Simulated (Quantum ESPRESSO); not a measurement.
# W: electrical resistivity against temperature

W (space group Im3̄m, No. 229), a = 3.184 Å. Computed with PBE in Quantum ESPRESSO: phonons by linear response on 4 × 4 × 4 wavevectors and couplings interpolated to a 48 × 48 × 48 mesh.

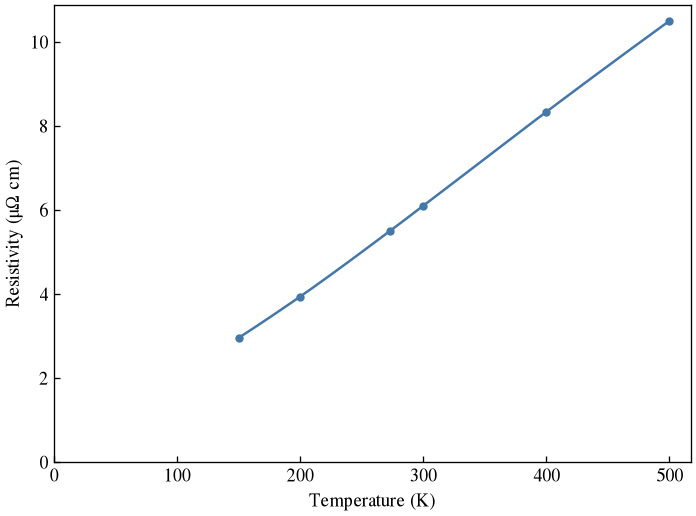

At 300 K scattering by phonons gives 6.09 μΩ cm. The measured resistivity of W is 5.44 μΩ cm, so the calculation is 12 % too high. Above room temperature the resistivity rises as T to the power 1.06, almost in proportion to T. Impurities, defects and surfaces, which add to the resistivity of a real sample, are left out.

Spin–orbit coupling is left out; with W in the crystal it can change these values noticeably.

Measured cost of this study's runs, whether or not they are used above (PBE, W, 1 atom, cutoff 1006.8 eV), all on 8 MPI ranks of Arm Neoverse N1, shared host:

| program | run | k-mesh | q-mesh | fine q-mesh | dense mesh | wall time |
| --- | --- | --- | --- | --- | --- | --- |
| Quantum ESPRESSO's pw.x | SCF | 12×12×12 | – | – | – | 4.5 s |
| Quantum ESPRESSO's ph.x | phonons by linear response | 12×12×12 | 4×4×4 | – | – | 16 min |
| Quantum ESPRESSO's epw.x | resistivity from the Boltzmann equation | 8×8×8 | 4×4×4 | 24×24×24 | 48×48×48 | 37 min |

Each time is that of one step. Some steps read the files of earlier runs, which need not all be listed here.

[This study's Quantum ESPRESSO runs used version 7.5.]
